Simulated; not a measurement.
# HfMo: single points about a listed cell, part 2 of 2

How do energy, forces, pressure and gap of HfMo change under further strains and shifts, swapped elements, distortions that keep the symmetry? Each case is one self-consistent run.

DFT PBE, scalar-relativistic, plane waves, PAW.

### Step 6. A distortion that keeps the symmetry

The change: strain xx, yy, zz, yz, xz, xy = +8.6, -1.8, +1.0, +0.0, +0.0, +0.0 %.

input.yaml

```yaml
crystal:
  lattice:
    - [1.8143253677, -2.4271961292, 0.0]
    - [1.8143253677, 2.4271961292, 0.0]
    - [0.0, 0.0, 4.4896133654]
  atoms:
    - { symbol: Hf, position: [0.0, 0.0, 0.0] }
    - { symbol: Mo, position: [0.5, 0.5, 0.5] }
basis:
  ecutwfc: 420
kpoints:
  mp_grid: { grid: [16, 16, 10] }
hamiltonian:
  xc: pbe
scf:
  occupations: { method: gaussian, width: 0.1 }
output:
  forces: true
  stress: true
  eigenvalues: true
  populations: true
```

The run is started by

```sh
dft run input.yaml --threads 1 --pin off --max-ram 1331MiB --backend cpu --events-out ev --progress --plain --runs-dir out
```

The log of the run, cut to the lines that bear on the results:

```text
Warning: RAYON_NUM_THREADS=1 ignored (pool sized by the plan → 1); use --threads N
[...]
Pseudopotentials: kind: paw
Pseudopotential: Hf, paw, valence charge 26, recommended cutoff 420 eV (normal), Hf.paw
Pseudopotential: Mo, paw, valence charge 14, recommended cutoff 420 eV (normal), Mo.paw
Functional definition: PBE
[...]
Crystal: 2 atoms, lattice volume = 39.542 Å³
Basis set: ecut = 420 eV, 765 PW (Γ), exchange–correlation on 48×48×64 points (8 copies of the dense FFT grid, shifted against one another)
Bands: 24, of which v1, the nominal top of the filled ones, is band 20 counted from 1 (19 counted from 0)
Symmetry: 8 space group operations
Space group: Cmmm (ITA 65), of the structure as read, at distance tolerance 3.4e-5 Å
k-points: 438 of 2560
[...]
SCF iter   1: F=—  HF=-20677.059798 eV  |F-HF|=—  |Δ(HF+E_count)|=         —  Δρ=6.01e-3  dr2=8.82e-3  ethr=1.77e-3  ⟨swp⟩=4.9  Hψ=38238  notcnv=0
[...]
the search or the solves at the SCF's close seem to have found levels that the self-consistency loop had missed (the run counts 1). By its estimate they hold under 1e-12 electrons; where the run keeps them, the occupations were computed again with them
[...]
SCF converged after 7 iterations
Free energy (F): -20677.059456 eV
[...]
E sigma→0 (E₀):  -20677.054052 eV
Entropy (-TS):   -0.010807 eV (-5.404 meV/atom)
Fermi energy:    18.940385 eV
[...]
--- Forces (eV/Å), atoms counted from 1 ---
  atom   1  Hf     0.00000000     0.00000000     0.00000000
  atom   2  Mo     0.00000000     0.00000000     0.00000000
[...]
--- Stress (GPa, compression-positive) ---
      -13.577172       0.000000       0.000000
        0.000000      -5.559879       0.000000
        0.000000       0.000000      -9.429816
  P = ⅓ Tr σ = -9.5223 GPa (-95.223 kbar)
--- Band table (eV; the first three rows and the last of 438) ---
[... band rows left out ...]
[...]
--- Löwdin populations: 2 sites ---
  site symbol       q [e]
     0     Hf     25.8014
     1     Mo     14.0673
  spilling = 0.003281 (of n_electrons = 40.000000)
```

It took 47 s on 1 thread of an x86-64 CPU, shared host; peak memory 0.59 GiB.

Site by site:

```
atom  Löwdin electrons
 Hf1             25.80
 Mo2             14.07
```

### Step 7. A change within the space group

The change: strain xx, yy, zz, yz, xz, xy = +3.8, +1.8, +2.8, +0.0, +0.0, +0.0 %.

input.yaml: that of step 6 with these lines changed.

```diff
@@ -2,5 +2,5 @@
   lattice:
-    - [1.8143253677, -2.4271961292, 0.0]
-    - [1.8143253677, 2.4271961292, 0.0]
-    - [0.0, 0.0, 4.4896133654]
+    - [1.734241296, -2.516823058, 0.0]
+    - [1.734241296, 2.516823058, 0.0]
+    - [0.0, 0.0, 4.5722388298]
   atoms:
@@ -20,2 +20 @@
   eigenvalues: true
-  populations: true
```

The run is started by

```sh
dft run input.yaml --threads 1 --pin off --max-ram 1331MiB --backend cpu --events-out ev --progress --plain --runs-dir out
```

The log of the run, cut to the lines that bear on the results:

```text
Warning: RAYON_NUM_THREADS=1 ignored (pool sized by the plan → 1); use --threads N
[...]
Pseudopotentials: kind: paw
Pseudopotential: Hf, paw, valence charge 26, recommended cutoff 420 eV (normal), Hf.paw
Pseudopotential: Mo, paw, valence charge 14, recommended cutoff 420 eV (normal), Mo.paw
Functional definition: PBE
[...]
Crystal: 2 atoms, lattice volume = 39.914 Å³
Basis set: ecut = 420 eV, 779 PW (Γ), exchange–correlation on 48×48×64 points (8 copies of the dense FFT grid, shifted against one another)
Bands: 24, of which v1, the nominal top of the filled ones, is band 20 counted from 1 (19 counted from 0)
Symmetry: 8 space group operations
Space group: Cmmm (ITA 65), of the structure as read, at distance tolerance 3.4e-5 Å
k-points: 438 of 2560
[...]
SCF iter   1: F=—  HF=-20677.080277 eV  |F-HF|=—  |Δ(HF+E_count)|=         —  Δρ=6.02e-3  dr2=2.13e-2  ethr=1.77e-3  ⟨swp⟩=4.9  Hψ=38017  notcnv=0
[...]
SCF iter   7: F=-20677.078629 eV  HF=-20677.078629 eV  |F-HF|=5.14e-9  |Δ(HF+E_count)|=   4.46e-9  Δρ=6.92e-6  dr2=1.18e-8  ethr=2.50e-10  ⟨swp⟩=4.2  Hψ=36482  notcnv=0
[...]
SCF converged after 7 iterations
Free energy (F): -20677.078629 eV
[...]
E sigma→0 (E₀):  -20677.072498 eV
Entropy (-TS):   -0.012261 eV (-6.130 meV/atom)
Fermi energy:    18.714863 eV
[...]
--- Forces (eV/Å), atoms counted from 1 ---
  atom   1  Hf    -0.00000000     0.00000000     0.00000000
  atom   2  Mo     0.00000000    -0.00000000     0.00000000
[...]
--- Stress (GPa, compression-positive) ---
      -11.101050       0.000000       0.000000
        0.000000     -10.642179       0.000000
        0.000000       0.000000     -11.574699
  P = ⅓ Tr σ = -11.1060 GPa (-111.060 kbar)
--- Band table (eV; the first three rows and the last of 438) ---
  k-point 0: bands = ["-42.6479", "-41.6872", "-15.7711", "-15.6067", "-15.5719", "-11.2393", "-11.0777", "-10.9869", "7.3503", "7.4006", "7.4118", "7.4329", "7.4355", "7.4466", "7.4529", "12.0732", "15.2047", "17.2037", "18.3599", "18.9290", "20.0858", "20.4491", "21.0621", "21.1369"]
[...]
```

It took 39 s on 1 thread of an x86-64 CPU, shared host; peak memory 0.61 GiB.

### Step 8. A change within the space group

The change: strain xx, yy, zz, yz, xz, xy = +0.4, +2.3, +1.1, +0.0, +0.0, +0.0 %.

input.yaml: that of step 7 with these lines changed.

```diff
@@ -2,5 +2,5 @@
   lattice:
-    - [1.734241296, -2.516823058, 0.0]
-    - [1.734241296, 2.516823058, 0.0]
-    - [0.0, 0.0, 4.5722388298]
+    - [1.6777713298, -2.5283942035, 0.0]
+    - [1.6777713298, 2.5283942035, 0.0]
+    - [0.0, 0.0, 4.4973066944]
   atoms:
```

The run is started by

```sh
dft run input.yaml --threads 1 --pin off --max-ram 1331MiB --backend cpu --events-out ev --progress --plain --runs-dir out
```

The log of the run, cut to the lines that bear on the results:

```text
Warning: RAYON_NUM_THREADS=1 ignored (pool sized by the plan → 1); use --threads N
[...]
Pseudopotentials: kind: paw
Pseudopotential: Hf, paw, valence charge 26, recommended cutoff 420 eV (normal), Hf.paw
Pseudopotential: Mo, paw, valence charge 14, recommended cutoff 420 eV (normal), Mo.paw
Functional definition: PBE
[...]
Crystal: 2 atoms, lattice volume = 38.156 Å³
Basis set: ecut = 420 eV, 735 PW (Γ), exchange–correlation on 48×48×64 points (8 copies of the dense FFT grid, shifted against one another)
Bands: 24, of which v1, the nominal top of the filled ones, is band 20 counted from 1 (19 counted from 0)
Symmetry: 8 space group operations
Space group: Cmmm (ITA 65), of the structure as read, at distance tolerance 3.4e-5 Å
k-points: 438 of 2560
[...]
SCF iter   1: F=—  HF=-20677.166070 eV  |F-HF|=—  |Δ(HF+E_count)|=         —  Δρ=6.00e-3  dr2=2.48e-2  ethr=1.77e-3  ⟨swp⟩=5.0  Hψ=38396  notcnv=0
[...]
SCF iter   7: F=-20677.163795 eV  HF=-20677.163795 eV  |F-HF|=1.13e-8  |Δ(HF+E_count)|=   3.11e-8  Δρ=4.88e-6  dr2=7.64e-9  ethr=2.50e-10  ⟨swp⟩=4.3  Hψ=38584  notcnv=0
the search or the solves at the SCF's close seem to have found levels that the self-consistency loop had missed (the run counts 1). By its estimate they hold under 1e-12 electrons; where the run keeps them, the occupations were computed again with them
[...]
SCF converged after 7 iterations
Free energy (F): -20677.163795 eV
[...]
E sigma→0 (E₀):  -20677.158304 eV
Entropy (-TS):   -0.010982 eV (-5.491 meV/atom)
Fermi energy:    19.692918 eV
[...]
--- Forces (eV/Å), atoms counted from 1 ---
  atom   1  Hf     0.00000000     0.00000000     0.00000000
  atom   2  Mo    -0.00000000     0.00000000     0.00000000
[...]
--- Stress (GPa, compression-positive) ---
       -3.904852       0.000000      -0.000000
        0.000000      -7.163623      -0.000000
       -0.000000      -0.000000      -4.914536
  P = ⅓ Tr σ = -5.3277 GPa (-53.277 kbar)
--- Band table (eV; the first three rows and the last of 438) ---
[... band rows left out ...]
[...]
```

It took 47 s on 1 thread of an x86-64 CPU, shared host; peak memory 0.6 GiB.

### Step 9. A distortion that keeps the symmetry

Against the listed cell: strain xx, yy, zz, yz, xz, xy = -1.8, +1.2, +1.1, +0.0, +0.0, +0.0 %.

input.yaml: that of step 8 with these lines changed.

```diff
@@ -2,5 +2,5 @@
   lattice:
-    - [1.6777713298, -2.5283942035, 0.0]
-    - [1.6777713298, 2.5283942035, 0.0]
-    - [0.0, 0.0, 4.4973066944]
+    - [1.6404533556, -2.5021860533, 0.0]
+    - [1.6404533556, 2.5021860533, 0.0]
+    - [0.0, 0.0, 4.496728583]
   atoms:
@@ -20 +20,5 @@
   eigenvalues: true
+  write_density: true
+  write_potential: true
+  elf: true
+  volumetric_format: npy
```

The run is started by

```sh
dft run input.yaml --threads 1 --pin off --max-ram 1331MiB --backend cpu --events-out ev --progress --plain --runs-dir out
```

The log of the run, cut to the lines that bear on the results:

```text
Warning: RAYON_NUM_THREADS=1 ignored (pool sized by the plan → 1); use --threads N
[...]
Pseudopotentials: kind: paw
Pseudopotential: Hf, paw, valence charge 26, recommended cutoff 420 eV (normal), Hf.paw
Pseudopotential: Mo, paw, valence charge 14, recommended cutoff 420 eV (normal), Mo.paw
Functional definition: PBE
[...]
Crystal: 2 atoms, lattice volume = 36.916 Å³
Basis set: ecut = 420 eV, 703 PW (Γ), exchange–correlation on 40×40×64 points (8 copies of the dense FFT grid, shifted against one another)
Bands: 24, of which v1, the nominal top of the filled ones, is band 20 counted from 1 (19 counted from 0)
Symmetry: 8 space group operations
Space group: Cmmm (ITA 65), of the structure as read, at distance tolerance 3.3e-5 Å
k-points: 438 of 2560
[...]
SCF iter   1: F=—  HF=-20677.184775 eV  |F-HF|=—  |Δ(HF+E_count)|=         —  Δρ=6.04e-3  dr2=2.55e-2  ethr=1.77e-3  ⟨swp⟩=5.1  Hψ=38791  notcnv=0
[...]
SCF iter   7: F=-20677.182117 eV  HF=-20677.182117 eV  |F-HF|=1.77e-8  |Δ(HF+E_count)|=   1.48e-7  Δρ=3.93e-6  dr2=8.30e-9  ethr=2.50e-10  ⟨swp⟩=8.3  Hψ=70572  notcnv=0
the search or the solves at the SCF's close seem to have found levels that the self-consistency loop had missed (the run counts 1). By its estimate they hold under 1e-12 electrons; where the run keeps them, the occupations were computed again with them
[...]
SCF converged after 7 iterations
Free energy (F): -20677.182117 eV
[...]
E sigma→0 (E₀):  -20677.177152 eV
Entropy (-TS):   -0.009930 eV (-4.965 meV/atom)
Fermi energy:    20.443264 eV
[...]
--- Forces (eV/Å), atoms counted from 1 ---
  atom   1  Hf     0.00000000     0.00000000     0.00000000
  atom   2  Mo     0.00000000     0.00000000     0.00000000
[...]
--- Stress (GPa, compression-positive) ---
        1.908674       0.000000       0.000000
        0.000000      -2.907962       0.000000
        0.000000       0.000000      -0.794248
  P = ⅓ Tr σ = -0.5978 GPa (-5.978 kbar)
--- Band table (eV; the first three rows and the last of 438) ---
[... band rows left out ...]
[...]
```

Wall time 50 s (1 thread of an x86-64 CPU, shared host); peak memory 0.58 GiB.

Axes a, b and c in the maps are those of this run's conventional cell (a, b, c = 3.281, 5.004, 4.497 Å).

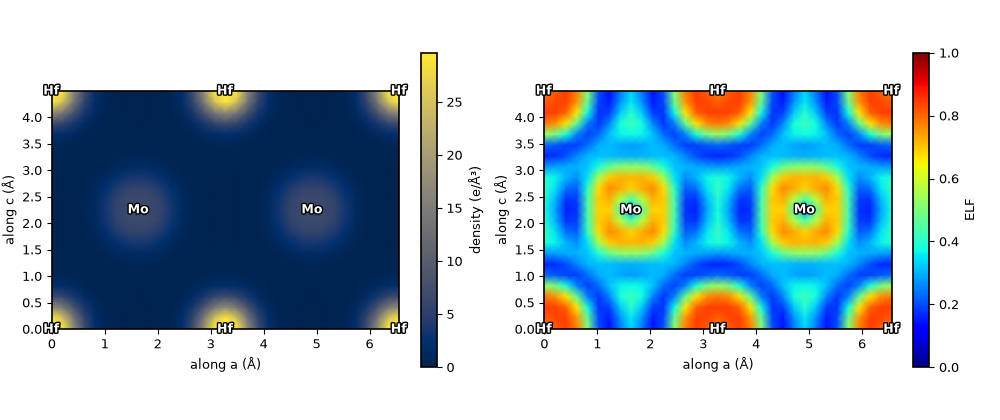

Density (left) and ELF (right) in a lattice plane of the grid's cell (edges 3.28 and 4.50 Å, at 0.000 of the third edge), which holds Hf and Mo. Only atoms in the plane are labelled; the density scale stops at 29.63 e/Å³. Both are smooth fields of the valence electrons: close to the nuclei they are not physical.

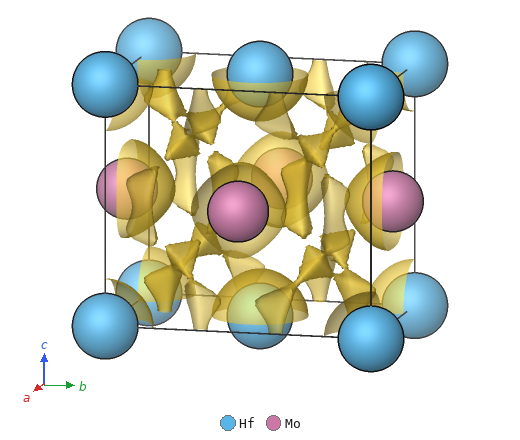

Surface of ELF = 0.45, drawn in one cell.

The highest ELF values outside the cores: 0.51 between the atoms, 1.8 Å from Mo.

### Step 10. Summary of results

This closing draws on all 2 parts.

| step | case | energy (meV/atom) | pressure (GPa) | largest force (eV/Å) | gap on the mesh (eV) |
| --- | --- | --- | --- | --- | --- |
| 2 | a change within a subgroup | +0.0 | 8.4 | 0.52 | 0.00 |
| 4 | substitution of an element, cell strained: Hf → Au | n/a | 53.6 | 0.00 | 0.00 |
| 6 | a distortion that keeps the symmetry | +30.3* | -9.5 | 0.00 | 0.00 |
| 7 | a change within the space group | +21.1* | -11.1 | 0.00 | 0.00 |
| 8 | a change within the space group | -21.8* | -5.3 | 0.00 | 0.00 |
| 9 | a distortion that keeps the symmetry | -31.3* | -0.6 | 0.00 | 0.00 |

Energies are counted from step 2, with the smearing taken to zero; a star marks another k mesh, which can shift energies by itself, so starred rows don't rank against the others. Other atoms or functionals have another zero of energy (n/a). A gap of 0.00 means none on the mesh at this level.

What this shows: Among the distorted cells of the listed formula and level the largest force, 0.52 eV/Å, comes in step 2, shared by 2 atoms. The pressure is 8.4 GPa in the smallest cell and -11.1 GPa in the largest; between them shape and moved atoms count too. The distorted cells of the listed formula and level show no gap on the mesh. Spin-orbit coupling is left out for Au, Hf.
